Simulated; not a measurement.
**K: a line through an energy map**

Aim: follow the energy of K (P6_3/mmc, No. 194; 2 atoms in the cell) along one coordinate, amplitude of mode 5 (32 cm⁻¹), with the other held at amplitude of mode 4 (32 cm⁻¹) = −0.700 Å.

Method: DFT PBEsol, scalar-relativistic, plane waves, PAW.

## (1) The structure to begin with

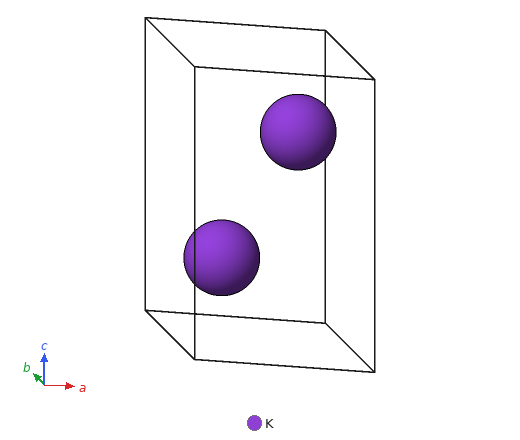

Start, viewed slightly off an axis; potassium purple.

As a file:

```
CELL_PARAMETERS angstrom
4.64980 0.00000 0.00000
-2.32490 4.02685 0.00000
0.00000 0.00000 7.60444
ATOMIC_POSITIONS crystal
K 0.33333 0.66667 0.25000
K 0.66667 0.33333 0.75000
```

It goes back to an entry of the Materials Project, which need not be the stable form.

It is the result of an earlier relaxation at this level (volume 71.19 Å³/atom; gap on the mesh: none (metal)).

## (2) What is varied

The energy is mapped over two normal modes frozen in (zone-centre modes of the cell shown).

The axes are (1) amplitude of mode 4 (32 cm⁻¹), largest displacement: 7 values from −0.700 Å; (2) amplitude of mode 5 (32 cm⁻¹), largest displacement: 7 values from −0.700 Å.

Nothing else is relaxed (the cell and all other modes fixed). Energies count from the relaxed high-symmetry cell. Points are written as (first, second).

The modes come from a phonon run on the reference cell, made beforehand.

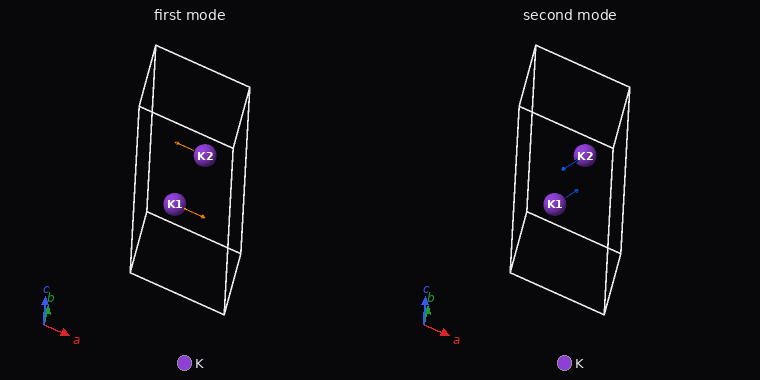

The reference structure; its two panels give the patterns of the first and the second mode as arrows.

Displacement patterns for an amplitude of 1 (Å):

```tsv
atom	x1	y1	z1	x2	y2	z2
K1	1.000	0.000	0.000	0.000	1.000	0.000
K2	-1.000	0.000	0.000	0.000	-1.000	0.000
```

## (3) The run at (−0.700 Å, −0.700 Å)

Contents of input.yaml:

```yaml
crystal:
  lattice:
    - [4.6498036974, 0.0, 0.0]
    - [-2.3249018487, 4.0268481246, 0.0]
    - [0.0, 0.0, 7.6044378776]
  atoms:
    - { symbol: K, position: [0.0958727306, 0.4928334407, 0.25] }
    - { symbol: K, position: [0.9041272694, 0.5071665593, 0.75] }
basis:
  ecutwfc: 420
kpoints:
  mp_grid: { grid: [12, 12, 6] }
hamiltonian:
  xc: pbesol
scf:
  occupations: { method: gaussian, width: 0.15 }
output:
  forces: true
  stress: true
  eigenvalues: true
```

Command:

```
dft run input.yaml --threads 1 --pin off --max-ram 2048MiB --backend cpu --events-out ev --progress --plain --runs-dir out
```

Output, shortened:

```text
Warning: RAYON_NUM_THREADS=1 ignored (pool sized by the plan → 1); use --threads N
[...]
Pseudopotentials: kind: paw
Pseudopotential: K, paw, valence charge 9, recommended cutoff 420 eV (normal), K.paw
Functional definition: PBEsol
[...]
Crystal: 2 atoms, lattice volume = 142.386 Å³
Basis set: ecut = 420 eV, 2779 PW (Γ), exchange–correlation on 64×64×108 points (8 copies of the dense FFT grid, shifted against one another)
Bands: 13, of which v1, the nominal top of the filled ones, is band 9 counted from 1 (8 counted from 0)
Symmetry: 4 space group operations
Space group: P21/m (ITA 11), of the structure as read, at distance tolerance 5.2e-5 Å
k-points: 296 of 864
[...]
SCF iter   1: F=—  HF=-3031.938310 eV  |F-HF|=—  |Δ(HF+E_count)|=         —  Δρ=1.25e-3  dr2=1.30e-3  ethr=1.77e-3  ⟨swp⟩=6.0  Hψ=24244  notcnv=0
[...]
SCF iter   6: F=-3031.937175 eV  HF=-3031.937175 eV  |F-HF|=1.79e-9  |Δ(HF+E_count)|=   7.25e-8  Δρ=3.14e-6  dr2=2.26e-8  ethr=5.56e-10  ⟨swp⟩=6.0  Hψ=19968  notcnv=0
[...]
SCF converged after 6 iterations
Free energy (F): -3031.937175 eV
[...]
E sigma→0 (E₀):  -3031.928937 eV
Entropy (-TS):   -0.016476 eV (-8.238 meV/atom)
Fermi energy:    1.850517 eV
[...]
--- Forces (eV/Å), atoms counted from 1 ---
  atom   1  K      0.10811137    -0.00684013     0.00000000
  atom   2  K     -0.10811137     0.00684013     0.00000000
[...]
--- Stress (GPa, compression-positive) ---
       -0.179644      -0.011026       0.000000
       -0.011026      -0.378095       0.000000
        0.000000       0.000000       0.859052
  P = ⅓ Tr σ = 0.1004 GPa (1.004 kbar)
--- Band table (eV; the first three rows and the last of 296) ---
  k-point 0: bands = ["-30.2261", "-30.2116", "-13.8980", "-13.7317", "-13.7296", "-13.7236", "-13.7120", "-13.7025", "-0.3456", "2.2522", "2.4150", "5.2347", "5.8771"]
[...]
```

Wall time 22 s (1 thread of Arm Neoverse V2, shared host); peak memory 0.69 GiB.

Energy on the map's scale: 129 meV.

## (4) Variant: preconditioner local_kerker

Changes to input.yaml since step 3:

```diff
@@ -16,5 +16,6 @@
   occupations: { method: gaussian, width: 0.15 }
+  mixing: { preconditioner: local_kerker }
 output:
   forces: true
+  eigenvalues: true
   stress: true
-  eigenvalues: true
```

Command:

```
dft run input.yaml --threads 1 --pin off --max-ram 2048MiB --backend cpu --events-out ev --progress --plain --runs-dir out
```

Output, shortened:

```text
Warning: RAYON_NUM_THREADS=1 ignored (pool sized by the plan → 1); use --threads N
[...]
Pseudopotentials: kind: paw
Pseudopotential: K, paw, valence charge 9, recommended cutoff 420 eV (normal), K.paw
Functional definition: PBEsol
[...]
Crystal: 2 atoms, lattice volume = 142.386 Å³
Basis set: ecut = 420 eV, 2779 PW (Γ), exchange–correlation on 64×64×108 points (8 copies of the dense FFT grid, shifted against one another)
Bands: 13, of which v1, the nominal top of the filled ones, is band 9 counted from 1 (8 counted from 0)
Symmetry: 4 space group operations
Space group: P21/m (ITA 11), of the structure as read, at distance tolerance 5.2e-5 Å
k-points: 296 of 864
[...]
SCF iter   1: F=—  HF=-3031.938310 eV  |F-HF|=—  |Δ(HF+E_count)|=         —  Δρ=1.25e-3  dr2=1.30e-3  ethr=1.77e-3  ⟨swp⟩=6.0  Hψ=24244  notcnv=0
[...]
SCF iter   6: F=-3031.937175 eV  HF=-3031.937175 eV  |F-HF|=3.02e-10  |Δ(HF+E_count)|=   9.82e-9  Δρ=1.05e-6  dr2=1.57e-9  ethr=9.48e-11  ⟨swp⟩=3.0  Hψ=17494  notcnv=0
[...]
SCF converged after 6 iterations
Free energy (F): -3031.937175 eV
[...]
E sigma→0 (E₀):  -3031.928937 eV
Entropy (-TS):   -0.016476 eV (-8.238 meV/atom)
Fermi energy:    1.850542 eV
[...]
--- Forces (eV/Å), atoms counted from 1 ---
  atom   1  K      0.10811372    -0.00683803     0.00000000
  atom   2  K     -0.10811372     0.00683803     0.00000000
[...]
--- Stress (GPa, compression-positive) ---
       -0.179652      -0.011026       0.000000
       -0.011026      -0.378092       0.000000
        0.000000       0.000000       0.859041
  P = ⅓ Tr σ = 0.1004 GPa (1.004 kbar)
--- Band table (eV; the first three rows and the last of 296) ---
  k-point 0: bands = ["-30.2260", "-30.2115", "-13.8980", "-13.7316", "-13.7295", "-13.7235", "-13.7119", "-13.7024", "-0.3456", "2.2522", "2.4150", "5.2347", "5.8771"]
[...]
```

Run time: 22 s. Hardware: 1 thread of Arm Neoverse V2, shared host; peak memory 0.68 GiB.

```tsv
run	ending	energy change	pressure (GPa)	gap (eV)	force (eV/Å)	cycles	time
step 3	converged	0	0.1	0.00	0.11	6	22 s
variant	converged	0.0 meV/atom	0.1	0.00	0.11	6	22 s
```

Energy and cycle count are those of the reference, so the change (mixing) left the result and the number of cycles as they were.

## (5) The run at (−0.700 Å, −0.467 Å)

Changes to input.yaml since step 3:

```diff
@@ -6,4 +6,4 @@
   atoms:
-    - { symbol: K, position: [0.0958727306, 0.4928334407, 0.25] }
-    - { symbol: K, position: [0.9041272694, 0.5071665593, 0.75] }
+    - { symbol: K, position: [0.1248407961, 0.5507695716, 0.25] }
+    - { symbol: K, position: [0.8751592039, 0.4492304284, 0.75] }
 basis:
```

Command:

```
dft run input.yaml --threads 1 --pin off --max-ram 2048MiB --backend cpu --events-out ev --progress --plain --runs-dir out
```

Output, shortened:

```text
[...]
SCF converged after 6 iterations
Free energy (F): -3031.946589 eV
[...]
E sigma→0 (E₀):  -3031.938354 eV
Entropy (-TS):   -0.016470 eV (-8.235 meV/atom)
Fermi energy:    1.849370 eV
[...]
--- Forces (eV/Å), atoms counted from 1 ---
  atom   1  K      0.10244286     0.04554342     0.00000000
  atom   2  K     -0.10244286    -0.04554342     0.00000000
[...]
--- Stress (GPa, compression-positive) ---
       -0.184214       0.076364       0.000000
        0.076364      -0.331863       0.000000
        0.000000       0.000000       0.794597
  P = ⅓ Tr σ = 0.0928 GPa (0.928 kbar)
--- Band table (eV; the first three rows and the last of 296) ---
  k-point 0: bands = ["-30.2185", "-30.2049", "-13.8837", "-13.7246", "-13.7224", "-13.7190", "-13.7064", "-13.6980", "-0.3467", "2.2450", "2.4140", "5.2853", "5.8692"]
[...]
```

Wall time 22 s (1 thread of Arm Neoverse V2, shared host); peak memory 0.69 GiB.

Energy on the map's scale: 120 meV.

## (6) Point (−0.700 Å, −0.233 Å)

Changes to input.yaml since step 5:

```diff
@@ -6,4 +6,4 @@
   atoms:
-    - { symbol: K, position: [0.1248407961, 0.5507695716, 0.25] }
-    - { symbol: K, position: [0.8751592039, 0.4492304284, 0.75] }
+    - { symbol: K, position: [0.1538212782, 0.6087305358, 0.25] }
+    - { symbol: K, position: [0.8461787218, 0.3912694642, 0.75] }
 basis:
```

Command:

```
dft run input.yaml --threads 1 --pin off --max-ram 2048MiB --backend cpu --events-out ev --progress --plain --runs-dir out
```

Output, shortened:

```text
Warning: RAYON_NUM_THREADS=1 ignored (pool sized by the plan → 1); use --threads N
[...]
Pseudopotentials: kind: paw
Pseudopotential: K, paw, valence charge 9, recommended cutoff 420 eV (normal), K.paw
Functional definition: PBEsol
[...]
Crystal: 2 atoms, lattice volume = 142.386 Å³
Basis set: ecut = 420 eV, 2779 PW (Γ), exchange–correlation on 64×64×108 points (8 copies of the dense FFT grid, shifted against one another)
Bands: 13, of which v1, the nominal top of the filled ones, is band 9 counted from 1 (8 counted from 0)
Symmetry: 4 space group operations
Space group: P21/m (ITA 11), of the structure as read, at distance tolerance 5.2e-5 Å
k-points: 296 of 864
[...]
SCF iter   1: F=—  HF=-3031.977449 eV  |F-HF|=—  |Δ(HF+E_count)|=         —  Δρ=1.22e-3  dr2=1.18e-3  ethr=1.77e-3  ⟨swp⟩=6.0  Hψ=24445  notcnv=0
[...]
SCF iter   6: F=-3031.976360 eV  HF=-3031.976360 eV  |F-HF|=2.34e-9  |Δ(HF+E_count)|=   6.90e-8  Δρ=2.94e-6  dr2=1.81e-8  ethr=5.56e-10  ⟨swp⟩=5.7  Hψ=19515  notcnv=0
[...]
SCF converged after 6 iterations
Free energy (F): -3031.976360 eV
[...]
E sigma→0 (E₀):  -3031.968134 eV
Entropy (-TS):   -0.016451 eV (-8.226 meV/atom)
Fermi energy:    1.845720 eV
[...]
--- Forces (eV/Å), atoms counted from 1 ---
  atom   1  K      0.08291861     0.07690572     0.00000000
  atom   2  K     -0.08291861    -0.07690572     0.00000000
[...]
--- Stress (GPa, compression-positive) ---
       -0.196559       0.150914       0.000000
        0.150914      -0.187838       0.000000
        0.000000       0.000000       0.592130
  P = ⅓ Tr σ = 0.0692 GPa (0.692 kbar)
--- Band table (eV; the first three rows and the last of 296) ---
  k-point 0: bands = ["-30.1943", "-30.1832", "-13.8386", "-13.7046", "-13.7019", "-13.6993", "-13.6877", "-13.6829", "-0.3501", "2.2223", "2.4108", "5.4092", "5.9601"]
[...]
```

Run time: 22 s. Hardware: 1 thread of Arm Neoverse V2, shared host; peak memory 0.69 GiB.

That is 90 meV from the zero.

## (7) Point (−0.700 Å, 0.000 Å)

Changes to input.yaml since step 6:

```diff
@@ -6,4 +6,4 @@
   atoms:
-    - { symbol: K, position: [0.1538212782, 0.6087305358, 0.25] }
-    - { symbol: K, position: [0.8461787218, 0.3912694642, 0.75] }
+    - { symbol: K, position: [0.1827893436, 0.6666666667, 0.25] }
+    - { symbol: K, position: [0.8172106564, 0.3333333333, 0.75] }
 basis:
```

Command:

```
dft run input.yaml --threads 1 --pin off --max-ram 2048MiB --backend cpu --events-out ev --progress --plain --runs-dir out
```

Output, shortened:

```text
Warning: RAYON_NUM_THREADS=1 ignored (pool sized by the plan → 1); use --threads N
[...]
Pseudopotentials: kind: paw
Pseudopotential: K, paw, valence charge 9, recommended cutoff 420 eV (normal), K.paw
Functional definition: PBEsol
[...]
Crystal: 2 atoms, lattice volume = 142.386 Å³
Basis set: ecut = 420 eV, 2779 PW (Γ), exchange–correlation on 64×64×108 points (8 copies of the dense FFT grid, shifted against one another)
Bands: 13, of which v1, the nominal top of the filled ones, is band 9 counted from 1 (8 counted from 0)
Symmetry: 4 space group operations
Space group: P21/m (ITA 11), of the structure as read, at distance tolerance 5.2e-5 Å
k-points: 296 of 864
[...]
SCF iter   1: F=—  HF=-3032.013938 eV  |F-HF|=—  |Δ(HF+E_count)|=         —  Δρ=1.18e-3  dr2=9.87e-4  ethr=1.77e-3  ⟨swp⟩=6.0  Hψ=24536  notcnv=0
[...]
SCF iter   6: F=-3032.012924 eV  HF=-3032.012924 eV  |F-HF|=3.23e-9  |Δ(HF+E_count)|=   5.58e-8  Δρ=1.67e-6  dr2=5.30e-9  ethr=5.56e-10  ⟨swp⟩=5.6  Hψ=19331  notcnv=0
[...]
SCF converged after 6 iterations
Free energy (F): -3032.012924 eV
[...]
E sigma→0 (E₀):  -3032.004710 eV
Entropy (-TS):   -0.016429 eV (-8.214 meV/atom)
Fermi energy:    1.841125 eV
[...]
--- Forces (eV/Å), atoms counted from 1 ---
  atom   1  K      0.05300874     0.07385716     0.00000000
  atom   2  K     -0.05300874    -0.07385716     0.00000000
[...]
--- Stress (GPa, compression-positive) ---
       -0.204048       0.202741       0.000000
        0.202741      -0.018953       0.000000
        0.000000       0.000000       0.346194
  P = ⅓ Tr σ = 0.0411 GPa (0.411 kbar)
--- Band table (eV; the first three rows and the last of 296) ---
  k-point 0: bands = ["-30.1644", "-30.1563", "-13.7839", "-13.6867", "-13.6740", "-13.6713", "-13.6636", "-13.6633", "-0.3544", "2.1944", "2.4068", "5.4899", "5.9285"]
[...]
```

It took 22 s on 1 thread of Arm Neoverse V2, shared host; peak memory 0.68 GiB.

Energy on the map's scale: 53 meV.

## (8) The run at (−0.700 Å, 0.233 Å)

Changes to input.yaml since step 7:

```diff
@@ -6,4 +6,4 @@
   atoms:
-    - { symbol: K, position: [0.1827893436, 0.6666666667, 0.25] }
-    - { symbol: K, position: [0.8172106564, 0.3333333333, 0.75] }
+    - { symbol: K, position: [0.2117574091, 0.7246027976, 0.25] }
+    - { symbol: K, position: [0.7882425909, 0.2753972024, 0.75] }
 basis:
@@ -20 +20,5 @@
   eigenvalues: true
+  write_density: true
+  write_potential: true
+  elf: true
+  volumetric_format: npy
```

Command:

```
dft run input.yaml --threads 1 --pin off --max-ram 2048MiB --backend cpu --events-out ev --progress --plain --runs-dir out
```

Output, shortened:

```text
[...]
SCF converged after 6 iterations
Free energy (F): -3032.040432 eV
[...]
E sigma→0 (E₀):  -3032.032225 eV
Entropy (-TS):   -0.016415 eV (-8.207 meV/atom)
Fermi energy:    1.837594 eV
[...]
--- Forces (eV/Å), atoms counted from 1 ---
  atom   1  K      0.01703534     0.04012841     0.00000000
  atom   2  K     -0.01703534    -0.04012841     0.00000000
[...]
--- Stress (GPa, compression-positive) ---
       -0.192297       0.228184       0.000000
        0.228184       0.089966       0.000000
        0.000000       0.000000       0.163142
  P = ⅓ Tr σ = 0.0203 GPa (0.203 kbar)
--- Band table (eV; the first three rows and the last of 296) ---
  k-point 0: bands = ["-30.1420", "-30.1359", "-13.7435", "-13.6721", "-13.6529", "-13.6505", "-13.6479", "-13.6457", "-0.3577", "2.1739", "2.4037", "5.5388", "5.8285"]
[...]
```

It took 30 s on 1 thread of Arm Neoverse V2, shared host; peak memory 0.68 GiB.

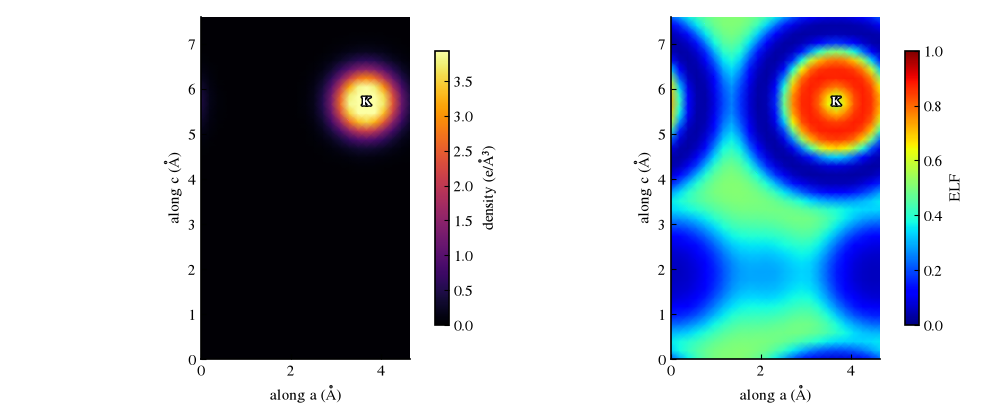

Density (left) and ELF (right) in a lattice plane of the grid's cell (edges 4.65 and 7.60 Å, at 0.275 of the third edge), which holds K. Only atoms in the plane are labelled. Both are smooth fields of the valence electrons: close to the nuclei they are not physical.

On the map this point reads 26 meV.

## (9) Grid point (−0.700 Å, 0.467 Å)

Changes to input.yaml since step 8:

```diff
@@ -6,4 +6,4 @@
   atoms:
-    - { symbol: K, position: [0.2117574091, 0.7246027976, 0.25] }
-    - { symbol: K, position: [0.7882425909, 0.2753972024, 0.75] }
+    - { symbol: K, position: [0.2407378912, 0.7825637618, 0.25] }
+    - { symbol: K, position: [0.7592621088, 0.2174362382, 0.75] }
 basis:
```

Command:

```
dft run input.yaml --threads 1 --pin off --max-ram 2048MiB --backend cpu --events-out ev --progress --plain --runs-dir out
```

Output, shortened:

```text
[...]
SCF converged after 6 iterations
Free energy (F): -3032.048402 eV
[...]
E sigma→0 (E₀):  -3032.040195 eV
Entropy (-TS):   -0.016413 eV (-8.206 meV/atom)
Fermi energy:    1.836576 eV
[...]
--- Forces (eV/Å), atoms counted from 1 ---
  atom   1  K     -0.02076480    -0.00609361     0.00000000
  atom   2  K      0.02076480     0.00609361     0.00000000
[...]
--- Stress (GPa, compression-positive) ---
       -0.153836       0.226678       0.000000
        0.226678       0.085308       0.000000
        0.000000       0.000000       0.110690
  P = ⅓ Tr σ = 0.0141 GPa (0.141 kbar)
--- Band table (eV; the first three rows and the last of 296) ---
  k-point 0: bands = ["-30.1357", "-30.1302", "-13.7323", "-13.6667", "-13.6470", "-13.6448", "-13.6433", "-13.6418", "-0.3587", "2.1687", "2.4027", "5.5896", "5.8183"]
[...]
```

Run time: 30 s. Hardware: 1 thread of Arm Neoverse V2, shared host; peak memory 0.68 GiB.

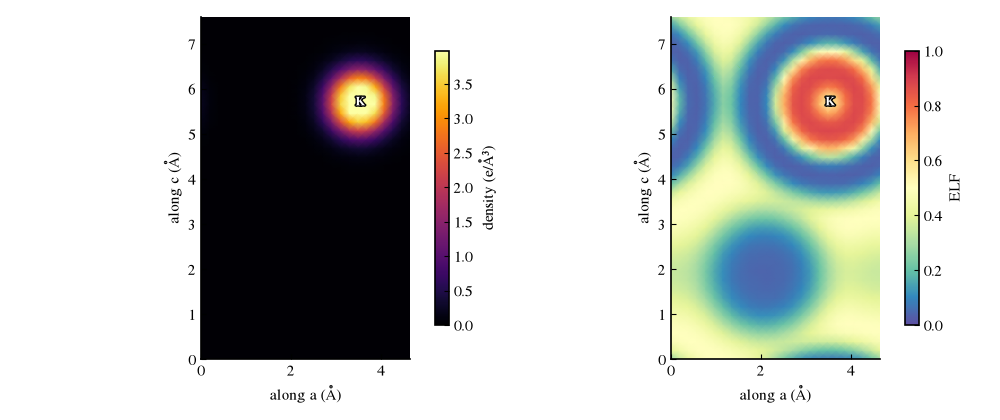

Density (left) and ELF (right) in a lattice plane of the grid's cell (edges 4.65 and 7.60 Å, at 0.217 of the third edge), which holds K. Only atoms in the plane are labelled. Both are smooth fields of the valence electrons: close to the nuclei they are not physical.

That is 18 meV from the zero.

## (10) Point (−0.700 Å, 0.700 Å)

Changes to input.yaml since step 9:

```diff
@@ -6,4 +6,4 @@
   atoms:
-    - { symbol: K, position: [0.2407378912, 0.7825637618, 0.25] }
-    - { symbol: K, position: [0.7592621088, 0.2174362382, 0.75] }
+    - { symbol: K, position: [0.2697059566, 0.8404998926, 0.25] }
+    - { symbol: K, position: [0.7302940434, 0.1595001074, 0.75] }
 basis:
```

Command:

```
dft run input.yaml --threads 1 --pin off --max-ram 2048MiB --backend cpu --events-out ev --progress --plain --runs-dir out
```

Output, shortened:

```text
Warning: RAYON_NUM_THREADS=1 ignored (pool sized by the plan → 1); use --threads N
[...]
Pseudopotentials: kind: paw
Pseudopotential: K, paw, valence charge 9, recommended cutoff 420 eV (normal), K.paw
Functional definition: PBEsol
[...]
Crystal: 2 atoms, lattice volume = 142.386 Å³
Basis set: ecut = 420 eV, 2779 PW (Γ), exchange–correlation on 64×64×108 points (8 copies of the dense FFT grid, shifted against one another)
Bands: 13, of which v1, the nominal top of the filled ones, is band 9 counted from 1 (8 counted from 0)
Symmetry: 4 space group operations
Space group: P21/m (ITA 11), of the structure as read, at distance tolerance 5.2e-5 Å
k-points: 296 of 864
[...]
SCF iter   1: F=—  HF=-3032.037468 eV  |F-HF|=—  |Δ(HF+E_count)|=         —  Δρ=1.19e-3  dr2=1.02e-3  ethr=1.77e-3  ⟨swp⟩=6.0  Hψ=24615  notcnv=0
[...]
SCF iter   6: F=-3032.036468 eV  HF=-3032.036468 eV  |F-HF|=3.23e-9  |Δ(HF+E_count)|=   4.35e-8  Δρ=2.87e-6  dr2=1.62e-8  ethr=5.56e-10  ⟨swp⟩=8.8  Hψ=27099  notcnv=0
[...]
SCF converged after 6 iterations
Free energy (F): -3032.036468 eV
[...]
E sigma→0 (E₀):  -3032.028258 eV
Entropy (-TS):   -0.016421 eV (-8.210 meV/atom)
Fermi energy:    1.838157 eV
[...]
--- Forces (eV/Å), atoms counted from 1 ---
  atom   1  K     -0.05617296    -0.04150662     0.00000000
  atom   2  K      0.05617296     0.04150662     0.00000000
[...]
--- Stress (GPa, compression-positive) ---
       -0.094063       0.198107       0.000000
        0.198107      -0.027846       0.000000
        0.000000       0.000000       0.190078
  P = ⅓ Tr σ = 0.0227 GPa (0.227 kbar)
--- Band table (eV; the first three rows and the last of 296) ---
  k-point 0: bands = ["-30.1455", "-30.1391", "-13.7500", "-13.6716", "-13.6561", "-13.6539", "-13.6511", "-13.6501", "-0.3572", "2.1783", "2.4040", "5.6398", "5.8835"]
[...]
```

Run time: 30 s. Hardware: 1 thread of Arm Neoverse V2, shared host; peak memory 0.68 GiB.

Energy on the map's scale: 30 meV.

## (11) The line in numbers

| amplitude of mode 5 (32 cm⁻¹), largest displacement (Å) | step | energy (meV) | slope (meV per Å) | pressure (GPa) | largest force on an atom (eV/Å) |
| --- | --- | --- | --- | --- | --- |
| −0.700 | 3 | 129 | 14 | 0.100 | 0.108 |
| −0.467 | 5 | 120 | −91 | 0.093 | 0.112 |
| −0.233 | 6 | 90 | −154 | 0.069 | 0.113 |
| 0.000 | 7 | 53 | −148 | 0.041 | 0.091 |
| 0.233 | 8 | 26 | −80 | 0.020 | 0.044 |
| 0.467 | 9 | 18 | 12 | 0.014 | 0.022 |
| 0.700 | 10 | 30 | 83 | 0.023 | 0.070 |

Energies count from the relaxed high-symmetry cell. Slopes come from the forces (and the stress, where the cell changes), not from differences of energies.

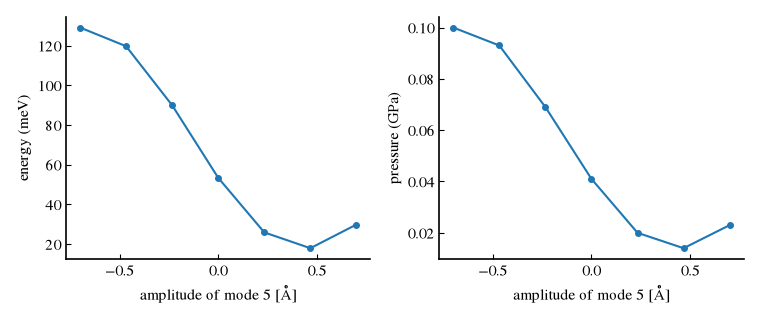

Energy and pressure along the line.

```tsv
run	outcome
step 4, run with preconditioner local_kerker (against step 3)	0.0 meV/atom
```

In words: Along the line the energy is lowest at 0.467 Å, 18 meV from the zero. A fit to energies and slopes at the lowest point and its two neighbours puts the minimum at 0.4351 Å, with a curvature of about 390 meV per Å². The highest point computed, at −0.700 Å, lies 111 meV above the lowest. This is one cut through a surface in two coordinates; the map's lowest point lies off it.
